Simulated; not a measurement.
**Run report: Ti, geometry relaxation**

Ti (P6₃/mmc, 8 atoms in the cell), computed with DFT r2SCAN, scalar-relativistic, plane waves, PAW, no spin polarisation.

The structure derives from a Materials Project entry. It belongs to a series of runs on one base structure; here: 8 of 8 Ru sites taken by Ti, cell and atoms relaxed.

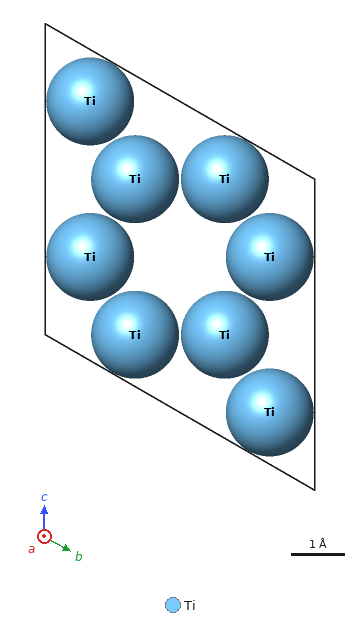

Fig. 1: The structure as given in the input (spheres-only view of the cell of the calculation, along the a axis). An atom can appear more than once, as a periodic image.

Key numbers

- outcome: converged
- space group (tolerance 0.01 Å): P6₃/mmc (194)
- electrons treated: 96
- free energy: −20034.9738 eV
- Fermi energy: 13.499 eV
- gap on the k-point mesh: none (metallic)
- pressure: 0.02 GPa
- final volume: 138.42 Å³
- largest force (length of the vector) at the end: under 0.001 eV/Å
- final cell: a = 4.636 Å, b = 5.872 Å, c = 5.872 Å, α = 120.00°, β = 90.00°, γ = 90.00°
- hardware: 1 thread of Intel Xeon (Sapphire Rapids), 192 GiB of memory available, shared host
- wall time: 56 s
- peak memory: 0.87 GiB

Input file
```yaml
crystal:
  lattice:
    - [0.0, 0.0, -4.6356390785]
    - [5.8718323597, 0.0, 0.0]
    - [-2.9359161798, -5.0851559902, 0.0]
  atoms:
    - { symbol: Ti, position: [0.75, 0.8333333333, 0.1666666667] }
    - { symbol: Ti, position: [0.75, 0.3333333333, 0.1666666667] }
    - { symbol: Ti, position: [0.75, 0.8333333333, 0.6666666667] }
    - { symbol: Ti, position: [0.75, 0.3333333333, 0.6666666667] }
    - { symbol: Ti, position: [0.25, 0.1666666667, 0.3333333333] }
    - { symbol: Ti, position: [0.25, 0.6666666667, 0.3333333333] }
    - { symbol: Ti, position: [0.25, 0.1666666667, 0.8333333333] }
    - { symbol: Ti, position: [0.25, 0.6666666667, 0.8333333333] }
basis:
  ecutwfc: 500
kpoints:
  mp_grid: { grid: [8, 6, 6] }
hamiltonian:
  xc: r2scan
scf:
  occupations: { method: gaussian, width: 0.1 }
output:
  forces: true
  stress: true
  eigenvalues: true
relax:
  adjacent_minimum: "off"
  f_tol: 0.015
  max_steps: 60
  cell: { stress_tol: 0.15 }
```

Launch command:
```bash
dft run input.yaml --threads 1 --pin off --max-ram 2560MiB --backend cpu --events-out ev --progress --plain --runs-dir out
```

What the program printed
```
Engine: dft, x86_64-unknown-linux-gnu
Pseudopotentials: kind: paw
Pseudopotential: Ti, paw, valence charge 12, recommended cutoff 500 eV (meta_gga), Ti.paw
Functional definition: r2SCAN
  parameter k0 = 0.174
  parameter k1 = 0.065
  parameter a1 = 4.9479
  exchange = r2scan_x(k0 = k0, k1 = k1, a1 = a1)
  correlation = r2scan_c
Crystal: 8 atoms, lattice volume = 138.416 Å³
Basis set: ecut = 500 eV, 3509 PW (Γ), exchange–correlation on 144×180×180 points (64 copies of the dense FFT grid, shifted against one another)
Bands: 58, of which v1, the nominal top of the filled ones, is band 48 counted from 1 (47 counted from 0)
Symmetry: 96 space group operations
Space group: P63/mmc (ITA 194), of the structure as read, at distance tolerance 5.2e-5 Å
k-points: 35 of 288
Non-local potential: Ti, projectors of the file, l = 0: 3, l = 1: 2, l = 2: 3, l = 3: 1
PAW form: soft (Blöchl's): semilocal exchange-correlation on the pseudo side does not see the compensation charge
PAW frozen core: Ti, regenerated for the run's functional (the file was generated under x = pbe(κ = 0.804, μ = 0.2195149727645171), c = pbe(β = 0.06672455060314922))
PAW one-centre angular grid: Ti, 590 points (default); XC on 160 Gauss nodes
Initial density: superposition of atomic densities (neutral atoms: chi_scale 0, normalization atom), corrected by the library's trained network
Initial wavefunctions: pseudopotential atomic-orbital guess
Functional: x = r2scan, c = r2scan; τ floored in thin density (d = 2e-4 eV/Å³)
SCF iter   1: F=—  HF=-20034.795530 eV  |F-HF|=—  |Δ(HF+E_count)|=         —  Δρ=1.63e-2  dr2=3.25e-1  dr2_τ=6.29e-2  ethr=1.77e-3  ⟨swp⟩=5.9  Hψ=7809  notcnv=0
preconditioner: auto → Kerker (q_TF=auto, 2.567 Å⁻¹)  [metal: Δε(μ)=0.012 eV  Ē_g=2.656 eV  σ=0.100 eV  W_gap=0.07  n_scr=44 (ndim 8)  ℏωp=17.9 eV  f_vac=0.000  D(μ)=7.40/eV (n_scr^D=70)]
SCF iter   2: F=—  HF=-20034.971210 eV  |F-HF|=—  |Δ(HF+E_count)|=   1.76e-1  Δρ=6.10e-3  dr2=4.48e-2  dr2_τ=3.11e-3  ethr=3.39e-4  ⟨swp⟩=2.2  Hψ=4006  notcnv=0  defer=59
SCF iter   3: F=—  HF=-20034.970557 eV  |F-HF|=—  |Δ(HF+E_count)|=   6.53e-4  Δρ=2.14e-3  dr2=3.89e-3  dr2_τ=5.06e-4  ethr=4.66e-5  ⟨swp⟩=2.2  Hψ=2929  notcnv=0  defer=59
SCF iter   4: F=—  HF=-20034.973763 eV  |F-HF|=—  |Δ(HF+E_count)|=   3.21e-3  Δρ=4.93e-4  dr2=2.20e-4  dr2_τ=8.13e-6  ethr=4.05e-6  ⟨swp⟩=3.0  Hψ=3613  notcnv=0  defer=59
SCF iter   5: F=—  HF=-20034.973896 eV  |F-HF|=—  |Δ(HF+E_count)|=   1.33e-4  Δρ=6.22e-5  dr2=2.70e-6  dr2_τ=1.70e-7  ethr=2.29e-7  ⟨swp⟩=2.5  Hψ=3001  notcnv=0  defer=58
SCF iter   6: F=—  HF=-20034.973823 eV  |F-HF|=—  |Δ(HF+E_count)|=   7.38e-5  Δρ=1.19e-5  dr2=1.08e-7  dr2_τ=5.80e-9  ethr=2.81e-9  ⟨swp⟩=2.9  Hψ=3584  notcnv=0  defer=58
SCF iter   7: F=-20034.973823 eV  HF=-20034.973823 eV  |F-HF|=1.90e-9  |Δ(HF+E_count)|=   8.36e-8  Δρ=2.30e-6  dr2=5.49e-9  dr2_τ=1.80e-10  ethr=1.04e-10  ⟨swp⟩=9.4  Hψ=7225  notcnv=0
SCF 1 converged in 7 iterations: F = -20034.973823 eV  dr2 = 5.49e-9
  greatest PAW one-centre occupation: 1.000 electrons in one spin orbital (limit 2), on the Ti atom at site 7 (counted from 0), in its partial waves of l = 1
relax step   1: F+E_penalty+E_count = -20034.97382259 eV  Δ(F+E_penalty+E_count) = +0.000e0 eV  max|allowed force component| = 4.770e-17 eV/Å  Δτ_max = 0.0000 Å  P = +0.017 GPa  Ω = 138.416 Å³  (7 SCF iters, dr2 threshold 1.00e-7 eV, accepted)
Initial density: handed on by an earlier stage of this run
Initial wavefunctions: pseudopotential atomic-orbital guess (no wavefunctions were taken with the density)
iter 1 solved again at ethr=4.02e-7 eV; its pass at ethr=3.10e-3 eV (dr2=3.86e-4 eV) is discarded
SCF iter   1: F=—  HF=-20034.973862 eV  |F-HF|=—  |Δ(HF+E_count)|=         —  Δρ=2.34e-6  dr2=5.69e-9  dr2_τ=1.99e-10  ethr=4.02e-7  ⟨swp⟩=3.6  Hψ=12567  notcnv=0
eigensolver tolerance schedule: the retry pair's looser diagonalisation over-reported the residual by 67828.78 of it (diagonalisation noise at an unbounded share of the residual, at the tolerance the schedule requests for it); recorded, not acted on — ethr = c·dr2/N_el stays at c = 1.0e-1
preconditioner: auto → Kerker (q_TF=auto, 2.567 Å⁻¹)  [metal: Δε(μ)=0.018 eV  Ē_g=2.586 eV  σ=0.100 eV  W_gap=0.10  n_scr=44 (ndim 8)  ℏωp=17.9 eV  f_vac=0.000  D(μ)=7.37/eV (n_scr^D=70)]
SCF iter   2: F=—  HF=-20034.973823 eV  |F-HF|=—  |Δ(HF+E_count)|=   3.89e-5  Δρ=1.44e-6  dr2=1.86e-9  dr2_τ=5.58e-11  ethr=5.92e-12  ⟨swp⟩=3.1  Hψ=4380  notcnv=0
SCF iter   3: F=-20034.973823 eV  HF=-20034.973823 eV  |F-HF|=1.71e-10  |Δ(HF+E_count)|=   1.47e-9  Δρ=3.96e-7  dr2=1.11e-10  dr2_τ=1.81e-11  ethr=1.00e-12  ⟨swp⟩=4.8  Hψ=6321  notcnv=0
the search or the solves at the SCF's close seem to have found levels that the self-consistency loop had missed (the run counts 1). By its estimate they hold under 1e-12 electrons; where the run keeps them, the occupations were computed again with them
SCF 2 converged in 3 iterations: F = -20034.973823 eV  dr2 = 1.11e-10
relax step   2: F+E_penalty+E_count = -20034.97382259 eV  Δ(F+E_penalty+E_count) = -1.935e-9 eV  max|allowed force component| = 3.701e-17 eV/Å  Δτ_max = 0.0000 Å  P = +0.017 GPa  Ω = 138.416 Å³  stress off target by 7.42e-2 GPa  SCF on the basis re-selected at this cell (its energy is not comparable with the rows above)  (3 SCF iters)
```

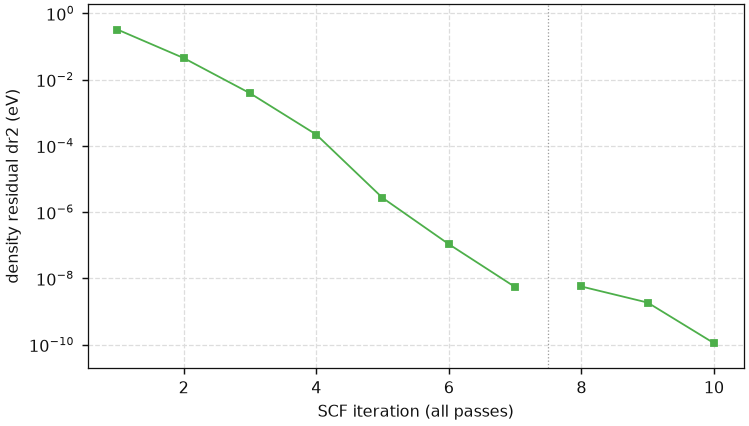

Fig. 2: Convergence of the self-consistent field: density residual dr2 against the SCF iteration. The dotted lines part the SCF passes of the relaxation: geometry steps, rejected trials and re-solves on a re-selected basis. The passes take 7 and 3 iterations.

```
basis re-selected at this cell: Δ(F+E_penalty+E_count) = -1.935e-9 eV, ΔP = -0.000 GPa vs the last step (what re-selecting the basis moved, of the pressure what is left beyond the Pulay correction that the steps carried, after the strain that the cell walked since its last selection, with what the two solves' SCF thresholds leave and, on support functions, any second-order correction that the steps lacked; it is no measure of the basis error at this ecutwfc). This SCF's stress stands 7.42e-2 GPa from its target on what of the cell is left free (relax.cell.stress_tol is 1.50e-1 GPa) and its largest allowed force component is 3.70e-17 eV/Å (relax.f_tol is 1.50e-2 eV/Å): within both
SCF converged after 3 iterations
Free energy (F): -20034.973823 eV
Harris-Foulkes:  -20034.973823 eV  (|F-HF|=1.71e-10)
Internal energy: -20034.936976 eV  (E = F + TS)
E sigma→0 (E₀):  -20034.955399 eV
Entropy (-TS):   -0.036847 eV (-4.606 meV/atom)
Fermi energy:    13.499013 eV
--- Per-component energies (eV) ---
  E_band       = -1359.893347
  E_kinetic    = 2179.459688
  E_local      = -6459.184445  (includes V_loc(G=0)·N_el)
  E_nonlocal   = 57.926454
  E_hartree    = 2645.471930
  E_xc         = -742.887470
  E_vxc        = -1061.785703  (∫ρ·V_xc dr)
  E_paw        = -8453.406846  (= ΣΔE_a)
  E_vpaw       = -1440.241504  (= ΣTr[D̂ρ^β])
  E_aug_tail   = 0.000715  (compensation charges beyond the density's cutoff)
  E_vtau       = 72.987545  (kinetic-family band-sum trace: ∫τ·v_τ [+ j·A + Jᵃ·Aᵃ] dr)
  E_ewald      = -9260.289345
  E_core_change = -2.027657  (= ΣΔE_core)
  E_smearing   = -0.036847  (= −TS)
  E_closure    = 0.000000  (closes the sum)
  Σ components = -20034.973823   (vs F -20034.973823, Δ=0.00e0)
--- Forces (eV/Å), atoms counted from 1 ---
  atom   1  Ti    -0.00000000    -0.00000000    -0.00000000
  atom   2  Ti    -0.00000000    -0.00000000     0.00000000
  atom   3  Ti    -0.00000000    -0.00000000     0.00000000
  atom   4  Ti    -0.00000000    -0.00000000     0.00000000
  atom   5  Ti     0.00000000     0.00000000    -0.00000000
  atom   6  Ti     0.00000000     0.00000000     0.00000000
  atom   7  Ti     0.00000000     0.00000000    -0.00000000
  atom   8  Ti     0.00000000     0.00000000     0.00000000
  max |Σ_I F_I| component: 3.24e-17 eV/Å
--- Stress (GPa, compression-positive) ---
       -0.011710      -0.000000       0.000000
       -0.000000      -0.011710      -0.000000
        0.000000      -0.000000       0.074243
  P = ⅓ Tr σ = 0.0169 GPa (0.169 kbar)
--- Band table (eV; the first three rows and the last of 35) ---
  k-point 0: bands = ["-45.7777", "-45.6530", "-45.6530", "-45.6530", "-45.6309", "-45.6054", "-45.6054", "-45.6054", "-21.3313", "-21.1570", "-21.1570", "-21.1570", "-21.0249", "-21.0249", "-21.0249", "-21.0070", "-21.0070", "-21.0070", "-20.8099", "-20.8099", "-20.8099", "-20.7671", "-20.7671", "-20.7671", "-20.6609", "-20.6609", "-20.6286", "-20.6286", "-20.6286", "-20.5826", "-20.5556", "-20.5556", "6.8228", "10.6044", "10.9457", "10.9457", "10.9457", "11.1808", "11.1808", "11.1808", "11.5316", "11.5316", "11.5316", "12.6314", "12.6314", "12.6314", "14.0730", "14.0730", "14.0730", "14.0837", "14.1857", "14.1857", "14.1857", "14.3348", "14.3348", "14.4671", "14.7564", "14.7564"]
  k-point 1: bands = ["-45.7705", "-45.6641", "-45.6531", "-45.6531", "-45.6281", "-45.6053", "-45.6053", "-45.6044", "-21.3152", "-21.1388", "-21.1388", "-21.1235", "-21.0427", "-21.0097", "-21.0097", "-21.0077", "-21.0077", "-20.9955", "-20.8248", "-20.8248", "-20.8005", "-20.7664", "-20.7664", "-20.7409", "-20.6934", "-20.6717", "-20.6487", "-20.6487", "-20.6232", "-20.5895", "-20.5894", "-20.5597", "7.0268", "10.4614", "10.7608", "10.9008", "10.9008", "11.3717", "11.3717", "11.4015", "11.5851", "11.5851", "11.6385", "12.5551", "12.5551", "12.6509", "13.7530", "13.9930", "14.0044", "14.0044", "14.1362", "14.1855", "14.1855", "14.2446", "14.4779", "14.6436", "14.7030", "14.7554"]
  k-point 2: bands = ["-45.7503", "-45.6902", "-45.6534", "-45.6534", "-45.6209", "-45.6059", "-45.6050", "-45.6050", "-21.2691", "-21.1184", "-21.0913", "-21.0913", "-21.0318", "-21.0092", "-21.0092", "-20.9848", "-20.9848", "-20.9139", "-20.8504", "-20.8504", "-20.7830", "-20.7746", "-20.7648", "-20.7648", "-20.7006", "-20.6989", "-20.6989", "-20.6909", "-20.6801", "-20.6100", "-20.6088", "-20.5718", "7.6133", "9.5363", "10.8990", "10.8990", "11.1640", "11.6228", "11.7043", "11.7043", "11.7283", "11.7283", "11.9528", "12.3587", "12.3587", "12.7548", "13.0943", "13.4879", "13.8213", "13.8213", "14.2222", "14.2222", "14.3171", "14.3897", "14.4106", "14.4993", "14.7472", "14.7472"]
  k-point 34: bands = ["-45.6576", "-45.6576", "-45.6576", "-45.6576", "-45.6576", "-45.6576", "-45.6197", "-45.6197", "-21.1389", "-21.1389", "-21.0728", "-21.0728", "-21.0728", "-21.0728", "-21.0728", "-21.0728", "-20.9404", "-20.9404", "-20.7554", "-20.7554", "-20.7554", "-20.7554", "-20.7554", "-20.7554", "-20.6834", "-20.6834", "-20.6782", "-20.6782", "-20.6782", "-20.6782", "-20.6782", "-20.6782", "10.3999", "10.3999", "10.3999", "10.3999", "10.3999", "10.3999", "12.1185", "12.1185", "12.3855", "12.3855", "12.8639", "12.8639", "12.8639", "12.8639", "12.8639", "12.8639", "13.1337", "13.1337", "13.6981", "13.6981", "13.6981", "13.6981", "13.6981", "13.6981", "15.1040", "15.1040"]
--- Relaxed structure (1 steps of the walk, 1 accepted, 1 SCFs on fresh bases) ---
  F+E_penalty+E_count = -20034.97382259 eV   max|allowed force component| = 3.701e-17 eV/Å   (the final SCF, on the basis selected at the relaxed cell)
  cell:  # Å, volume = 138.4164 Å³
    - [0.0, 0.0, -4.6356390785]
    - [5.871832359663207, 2.8867620409729892e-11, 0.0]
    - [-2.935916179806604, -5.085155990246297, 0.0]
  atoms:
    - { symbol: Ti, position: [0.75, 0.8333333333333333, 0.16666666666666666] }
    - { symbol: Ti, position: [0.75, 0.33333333333333337, 0.16666666666666663] }
    - { symbol: Ti, position: [0.75, 0.8333333333333333, 0.6666666666666665] }
    - { symbol: Ti, position: [0.75, 0.3333333333333333, 0.6666666666666666] }
    - { symbol: Ti, position: [0.24999999999999997, 0.16666666666666666, 0.3333333333333333] }
    - { symbol: Ti, position: [0.24999999999999997, 0.6666666666666665, 0.3333333333333333] }
    - { symbol: Ti, position: [0.24999999999999997, 0.16666666666666666, 0.8333333333333334] }
    - { symbol: Ti, position: [0.24999999999999997, 0.6666666666666665, 0.8333333333333334] }
```

Trajectory as extended XYZ (Å, eV, eV/Å), 2 frames, from step=1 to step=2
```
8
Lattice="0.0000 0.0000 -4.6356 5.8718 0.0000 0.0000 -2.9359 -5.0852 0.0000" Properties=species:S:1:pos:R:3:forces:R:3 step=1 energy=-20034.97382 pressure_GPa=0.02
Ti    4.4039   -0.8475   -3.4767    0.0000   0.0000   0.0000
Ti    1.4680   -0.8475   -3.4767    0.0000   0.0000   0.0000
Ti    2.9359   -3.3901   -3.4767    0.0000   0.0000   0.0000
Ti    0.0000   -3.3901   -3.4767    0.0000   0.0000   0.0000
Ti    0.0000   -1.6951   -1.1589    0.0000   0.0000   0.0000
Ti    2.9359   -1.6951   -1.1589    0.0000   0.0000   0.0000
Ti   -1.4680   -4.2376   -1.1589    0.0000   0.0000   0.0000
Ti    1.4680   -4.2376   -1.1589    0.0000   0.0000   0.0000
8
Lattice="0.0000 0.0000 -4.6356 5.8718 0.0000 0.0000 -2.9359 -5.0852 0.0000" Properties=species:S:1:pos:R:3:forces:R:3 step=2 energy=-20034.97382 pressure_GPa=0.02
Ti    4.4039   -0.8475   -3.4767    0.0000   0.0000   0.0000
Ti    1.4680   -0.8475   -3.4767    0.0000   0.0000   0.0000
Ti    2.9359   -3.3901   -3.4767    0.0000   0.0000   0.0000
Ti    0.0000   -3.3901   -3.4767    0.0000   0.0000   0.0000
Ti    0.0000   -1.6951   -1.1589    0.0000   0.0000   0.0000
Ti    2.9359   -1.6951   -1.1589    0.0000   0.0000   0.0000
Ti   -1.4680   -4.2376   -1.1589    0.0000   0.0000   0.0000
Ti    1.4680   -4.2376   -1.1589    0.0000   0.0000   0.0000
```

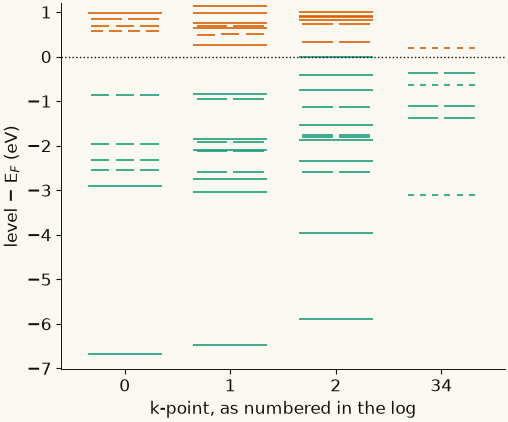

Fig. 3: Kohn–Sham levels near the Fermi level (dotted) at the few k-points that the log prints; levels within 0.02 eV of each other stand side by side. The system is metallic on the full mesh.
